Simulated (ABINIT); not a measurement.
**Geometry relaxation, with input and output: TiSi (part 1 of 3)**

The run: geometry relaxation of TiSi (Cmmm, 2 atoms in the cell). Method and program: Kohn-Sham DFT of a periodic cell, PBE, JTH PAW PBE v2.0, no spin polarisation (ABINIT 10.8.3).

The structure derives from a Materials Project entry.

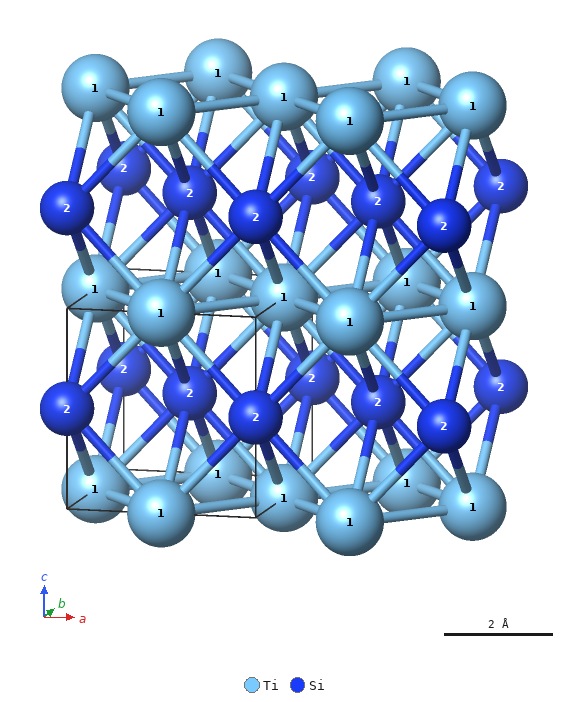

*The input geometry (ball-and-stick view of the cell 2 times as large as that of the calculation, set on its symmetry axes, repeated 2 × 1 × 2, seen slightly off an axis; atoms are numbered from 1 in the order of the input).*

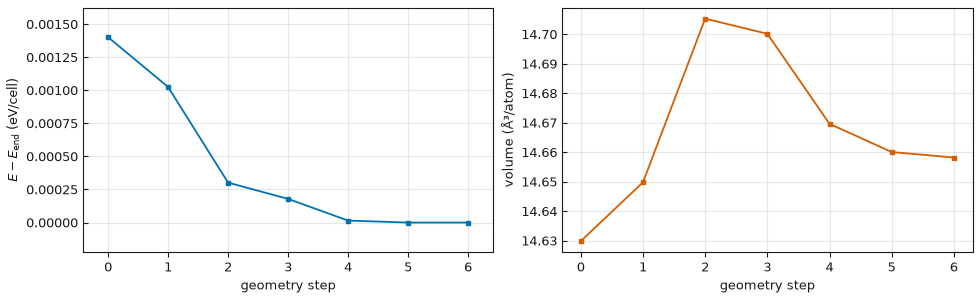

*Progress of the relaxation, step by step (steps are counted from 0).*

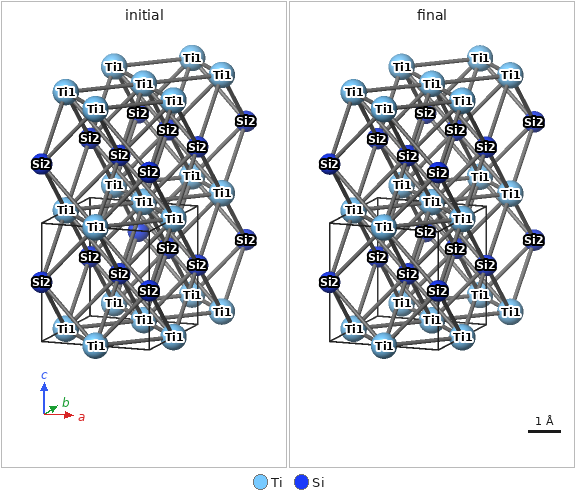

*Before (left) and after (right) the relaxation, at one scale (ball-and-stick view of the cell 2 times as large as that of the calculation, set on its symmetry axes, repeated 1 × 2 × 2, seen slightly off an axis).*

The energy falls by 1.4 meV per cell of the calculation in 6 geometry steps. All forces vanish by symmetry, so only the cell relaxes. The atoms keep their places relative to the cell (all moves are under 0.005 Å). The volume changes by +0.2 %, with a 3.632 → 3.666 Å (+0.9 %), b 4.235 → 4.206 Å (−0.7 %), c 3.804 → 3.803 Å (0.0 %). Distances before and after: Ti1–Si2 2.630 → 2.641 Å. The space group stays Cmmm (No. 65). (Atoms are counted from 1 in the order of the input.)

These pictures come from the run below.

### The input
```
pp_dirpath "./"
pseudos "Ti.GGA_PBE-JTH.xml, Si.GGA_PBE-JTH.xml"

acell 5.2719071033 5.2719071033 7.1883934562
rprim
     0.6510128017    -0.7590667507     0.0000000000
     0.6510128017     0.7590667507     0.0000000000
     0.0000000000     0.0000000000     1.0000000000
ntypat 2
znucl 22 14
natom 2
typat 1 2
chkprim 0
chksymtnons 0
tolsym 1.0e-6
xred
            1/2            1/2            0.0
            0.0            0.0            1/2

ecut 15.0
pawecutdg 30.0
pawxcdev 0
ecutsm 0.5

kptopt 1
ngkpt 8 8 5
nshiftk 1
shiftk 0.0 0.0 0.0

ixc 11

nband 12
occopt 3
tsmear 0.05 eV

nstep 80
tolvrs 1.0e-10

iomode 3
prteig 0
prtebands 0
prtwf 0
prtden 0

ionmov 2
optcell 2
ntime 50
tolmxf 2.0e-5
dilatmx 1.08
```

Run as:
```bash
abinit run.abi > log 2>&1
```

### Log
```
.Version 10.8.3 of ABINIT
 Symmetries : space group Cm m m (# 65); Bravais oC (1-face-center ortho.)
================================================================================
 Values of the parameters that define the memory need of the present run
     intxc =       0    ionmov =       2      iscf =      17    lmnmax =      18
     lnmax =       6     mgfft =      30  mpssoang =       3    mqgrid =    3001
     natom =       2  nloc_mem =       2    nspden =       1   nspinor =       1
    nsppol =       1      nsym =       8    n1xccc =       1    ntypat =       2
    occopt =       3   xclevel =       2
       mpw =         707          nfft =       12000          nkpt =          63
 PAW method is used; the additional fine FFT grid is defined by:
   mgfftf=        40    nfftf =     36000
================================================================================
================================================================================

--------------------------------------------------------------------------------
------------- Echo of variables that govern the present computation ------------
--------------------------------------------------------------------------------
 -outvars: echo values of preprocessed input variables --------
            acell      5.2719071033E+00  5.2719071033E+00  7.1883934562E+00 Bohr
              amu      4.78800000E+01  2.80855000E+01
          chkprim           0
      chksymtnons           0
          dilatmx      1.08000000E+00
             ecut      1.50000000E+01 Hartree
           ecutsm      5.00000000E-01 Hartree
           ionmov           2
                       outvar_i_n : Printing only first  50 k-points.
              ixc          11
                       outvar_i_n : Printing only first  50 k-points.
         kptrlatt        8    0    0      0    8    0      0    0    5
          kptrlen      3.59419673E+01
            natom           2
            nband          12
            ngfft          20      20      30
          ngfftdg          30      30      40
             nkpt          63
            nstep          80
             nsym           8
            ntime          50
           ntypat           2
                       prtocc : prtvol=0, do not print more k-points.
           occopt           3
          optcell           2
        pawecutdg      3.00000000E+01 Hartree
         pawxcdev           0
           prtden           0
        prtebands           0
           prteig           0
            prtwf           0
            rprim      6.5101280170E-01 -7.5906675070E-01  0.0000000000E+00
                       6.5101280170E-01  7.5906675070E-01  0.0000000000E+00
                       0.0000000000E+00  0.0000000000E+00  1.0000000000E+00
          spgroup          65
           tolmxf      2.00000000E-05
           tolsym      1.00000000E-06
           tolvrs      1.00000000E-10
           tsmear      1.83746611E-03 Hartree
            typat      1  2
           useylm           1
                       outvars : Printing only first  50 k-points.
           xangst      1.8161779988E+00  0.0000000000E+00  0.0000000000E+00
                       0.0000000000E+00  0.0000000000E+00  1.9019669987E+00
            xcart      3.4320790136E+00  0.0000000000E+00  0.0000000000E+00
                       0.0000000000E+00  0.0000000000E+00  3.5941967281E+00
             xred      5.0000000000E-01  5.0000000000E-01  0.0000000000E+00
                       0.0000000000E+00  0.0000000000E+00  5.0000000000E-01
            znucl       22.00000   14.00000

================================================================================

 chkinp: Checking input parameters for consistency.

================================================================================
== DATASET  1 ==================================================================

--- !DatasetInfo
iteration_state: {dtset: 1, }
dimensions: {natom: 2, nkpt: 63, mband: 12, nsppol: 1, nspinor: 1, nspden: 1, mpw: 707, }
cutoff_energies: {ecut:  15.0, pawecutdg:  30.0, }
electrons: {nelect:   1.60000000E+01, charge:   0.00000000E+00, occopt:   3.00000000E+00, tsmear:   1.83746611E-03, }
meta: {optdriver: 0, ionmov: 2, optcell: 2, iscf: 17, paral_kgb: 0, }
...

 Exchange-correlation functional for the present dataset will be:
  GGA: Perdew-Burke-Ernzerhof functional - ixc=11
  J.P.Perdew, K.Burke, M.Ernzerhof, PRL 77, 3865 (1996)

 Real(R)+Recip(G) space primitive vectors, cartesian coordinates (Bohr,Bohr^-1):
 R(1)=  3.4320790 -4.0017294  0.0000000  G(1)=  0.1456843 -0.1249460  0.0000000
 R(2)=  3.4320790  4.0017294  0.0000000  G(2)=  0.1456843  0.1249460  0.0000000
 R(3)=  0.0000000  0.0000000  7.1883935  G(3)=  0.0000000  0.0000000  0.1391131
 Unit cell volume ucvol=  1.9745441E+02 bohr^3
 Angles (23,13,12)=  9.00000000E+01  9.00000000E+01  9.87639873E+01 degrees

 Coarse grid specifications (used for wave-functions):

 getcut: wavevector=  0.0000  0.0000  0.0000  ngfft=  20  20  30
         ecut(hartree)=     17.496   => boxcut(ratio)=   2.01712

 Fine grid specifications (used for densities):

 getcut: wavevector=  0.0000  0.0000  0.0000  ngfft=  30  30  40
         ecut(hartree)=     34.992   => boxcut(ratio)=   2.08967

--- Pseudopotential description ------------------------------------------------
- pspini: atom type   1  psp file is ./Ti.GGA_PBE-JTH.xml
 Pseudopotential format is: paw10
 basis_size (lnmax)=  6 (lmn_size= 18), orbitals=   0   0   1   1   2   2
 Spheres core radius: rc_sph= 2.30802695
 Shapefunction is BESSEL type: shapef(r,l)=aa(1,l)*jl(q(1,l)*r)+aa(2,l)*jl(q(2,l)*r)
 Radius for shape functions =  2.01037111
 Compensation charge density is not taken into account in XC energy/potential

- pspini: atom type   2  psp file is ./Si.GGA_PBE-JTH.xml
 Pseudopotential format is: paw10
 basis_size (lnmax)=  4 (lmn_size=  8), orbitals=   0   0   1   1
 Spheres core radius: rc_sph= 1.90944987
 Shapefunction is BESSEL type: shapef(r,l)=aa(1,l)*jl(q(1,l)*r)+aa(2,l)*jl(q(2,l)*r)
 Radius for shape functions =  1.60149249
 Compensation charge density is not taken into account in XC energy/potential

   4.83644973E+02                                ecore*ucvol(ha*bohr**3)
--------------------------------------------------------------------------------

================================================================================

=== [ionmov= 2] Broyden-Fletcher-Goldfarb-Shanno method (forces)
================================================================================

--- Iteration: ( 1/50) Internal Cycle: (1/1)
--------------------------------------------------------------------------------

---SELF-CONSISTENT-FIELD CONVERGENCE--------------------------------------------

--- !BeginCycle
iteration_state: {dtset: 1, itime: 1, icycle: 1, }
solver: {iscf: 17, nstep: 80, nline: 4, wfoptalg: 10, }
tolerances: {tolvrs: 1.00E-10, }
...

     iter   Etot(hartree)      deltaE(h)  residm     nres2
 ETOT  1  -62.111025780022    -6.211E+01 1.987E+01 7.943E+00
 ETOT  2  -62.681819414889    -5.708E-01 1.167E-01 2.112E+00
 ETOT  3  -62.674819519071     7.000E-03 9.677E-02 3.287E-01
 ETOT  4  -62.674733008724     8.651E-05 3.315E-02 4.005E-02
 ETOT  5  -62.675008988212    -2.760E-04 5.742E-03 2.244E-03
 ETOT  6  -62.675192124258    -1.831E-04 4.305E-03 2.807E-04
 ETOT  7  -62.675264147448    -7.202E-05 2.433E-03 2.223E-04
 ETOT  8  -62.675298239800    -3.409E-05 1.050E-03 2.995E-05
 ETOT  9  -62.675316570093    -1.833E-05 8.648E-04 2.687E-05
 ETOT 10  -62.675326372620    -9.803E-06 2.686E-04 6.628E-06
 ETOT 11  -62.675332048848    -5.676E-06 2.772E-04 3.274E-06
 ETOT 12  -62.675335420033    -3.371E-06 8.352E-05 1.420E-06
 ETOT 13  -62.675337481148    -2.061E-06 1.569E-04 1.620E-06
 ETOT 14  -62.675338773019    -1.292E-06 2.931E-05 2.940E-07
 ETOT 15  -62.675339601854    -8.288E-07 1.410E-04 5.378E-07
 ETOT 16  -62.675340140850    -5.390E-07 1.773E-05 7.069E-08
 ETOT 17  -62.675340496516    -3.557E-07 1.242E-04 2.049E-07
 ETOT 18  -62.675340733980    -2.375E-07 1.563E-05 2.273E-08
 ETOT 19  -62.675340894081    -1.601E-07 1.097E-04 9.310E-08
 ETOT 20  -62.675341003184    -1.091E-07 1.378E-05 8.785E-09
 ETOT 21  -62.675341078211    -7.503E-08 9.372E-05 6.363E-08
 ETOT 22  -62.675341130268    -5.206E-08 1.218E-05 8.538E-09
 ETOT 23  -62.675341166630    -3.636E-08 7.722E-05 5.639E-08
 ETOT 24  -62.675341192343    -2.571E-08 1.071E-05 4.255E-08
 ETOT 25  -62.675341210290    -1.795E-08 6.171E-05 3.127E-08
 ETOT 26  -62.675341223109    -1.282E-08 9.232E-06 1.119E-08
 ETOT 27  -62.675341232242    -9.133E-09 4.791E-05 2.546E-08
 ETOT 28  -62.675341238755    -6.514E-09 7.963E-06 4.996E-09
 ETOT 29  -62.675341243469    -4.714E-09 3.656E-05 5.428E-09
 ETOT 30  -62.675341246885    -3.416E-09 6.785E-06 1.586E-09
 ETOT 31  -62.675341249357    -2.472E-09 2.758E-05 3.232E-09
 ETOT 32  -62.675341251157    -1.800E-09 5.747E-06 1.019E-09
 ETOT 33  -62.675341252469    -1.312E-09 2.068E-05 2.537E-09
 ETOT 34  -62.675341253428    -9.591E-10 4.837E-06 9.501E-10
 ETOT 35  -62.675341254131    -7.026E-10 1.544E-05 1.448E-09
 ETOT 36  -62.675341254648    -5.169E-10 4.039E-06 6.363E-10
 ETOT 37  -62.675341255028    -3.800E-10 1.150E-05 1.371E-09
 ETOT 38  -62.675341255308    -2.801E-10 3.359E-06 7.441E-10
 ETOT 39  -62.675341255514    -2.068E-10 8.550E-06 1.083E-09
 ETOT 40  -62.675341255669    -1.541E-10 2.776E-06 1.010E-09
 ETOT 41  -62.675341255781    -1.129E-10 6.348E-06 1.240E-09
 ETOT 42  -62.675341255866    -8.433E-11 2.284E-06 9.692E-10
 ETOT 43  -62.675341255928    -6.209E-11 4.706E-06 1.124E-09
 ETOT 44  -62.675341255974    -4.655E-11 1.872E-06 9.827E-10
 ETOT 45  -62.675341256009    -3.443E-11 3.486E-06 8.186E-10
 ETOT 46  -62.675341256035    -2.598E-11 1.529E-06 7.387E-10
 ETOT 47  -62.675341256054    -1.923E-11 2.579E-06 6.878E-10
 ETOT 48  -62.675341256068    -1.408E-11 1.245E-06 6.060E-10
 ETOT 49  -62.675341256079    -1.111E-11 1.907E-06 5.257E-10
 ETOT 50  -62.675341256088    -8.555E-12 1.011E-06 2.197E-10
 ETOT 51  -62.675341256094    -6.146E-12 1.410E-06 3.408E-11

 At SCF step   51       nres2   =  3.41E-11 < tolvrs=  1.00E-10 =>converged.

 Cartesian components of stress tensor (hartree/bohr^3)
  sigma(1 1)= -4.69356615E-05  sigma(3 2)=  0.00000000E+00
  sigma(2 2)=  1.53750483E-05  sigma(3 1)=  0.00000000E+00
  sigma(3 3)= -1.39146360E-05  sigma(2 1)=  0.00000000E+00

--- !ResultsGS
iteration_state: {dtset: 1, itime: 1, icycle: 1, }
comment   : Summary of ground state results
lattice_vectors:
- [  3.4320790,  -4.0017294,   0.0000000, ]
- [  3.4320790,   4.0017294,   0.0000000, ]
- [  0.0000000,   0.0000000,   7.1883935, ]
lattice_lengths: [   5.27191,    5.27191,    7.18839, ]
lattice_angles: [ 90.000,  90.000,  98.764, ] # degrees, (23, 13, 12)
lattice_volume:   1.9745441E+02
convergence: {deltae: -6.146E-12, res2:  3.408E-11, residm:  1.410E-06, diffor: null, }
etotal    :  -6.26753413E+01
entropy   :   0.00000000E+00
fermie    :   3.44672759E-01
cartesian_stress_tensor: # hartree/bohr^3
- [ -4.69356615E-05,   0.00000000E+00,   0.00000000E+00, ]
- [  0.00000000E+00,   1.53750483E-05,   0.00000000E+00, ]
- [  0.00000000E+00,   0.00000000E+00,  -1.39146360E-05, ]
pressure_GPa:   4.4598E-01
xred      :
- [  5.0000E-01,   5.0000E-01,   0.0000E+00, Ti]
- [  0.0000E+00,   0.0000E+00,   5.0000E-01, Si]
cartesian_forces: # hartree/bohr
- [ -0.00000000E+00,  -0.00000000E+00,  -0.00000000E+00, ]
- [ -0.00000000E+00,  -0.00000000E+00,  -0.00000000E+00, ]
force_length_stats: {min:   0.00000000E+00, max:   0.00000000E+00, mean:   0.00000000E+00, }
...

 Integrated electronic density in atomic spheres:
 ------------------------------------------------
 Atom  Sphere_radius  Integrated_density
    1        2.30803         10.29469750
    2        1.90945          1.51523836

---OUTPUT-----------------------------------------------------------------------
```

Run time: the PBE cell relaxation behind this (2 atoms in its input) took 85 s of wall time on one thread of Intel Xeon 6975P-C (Granite Rapids). The host was shared, so the time is rough.
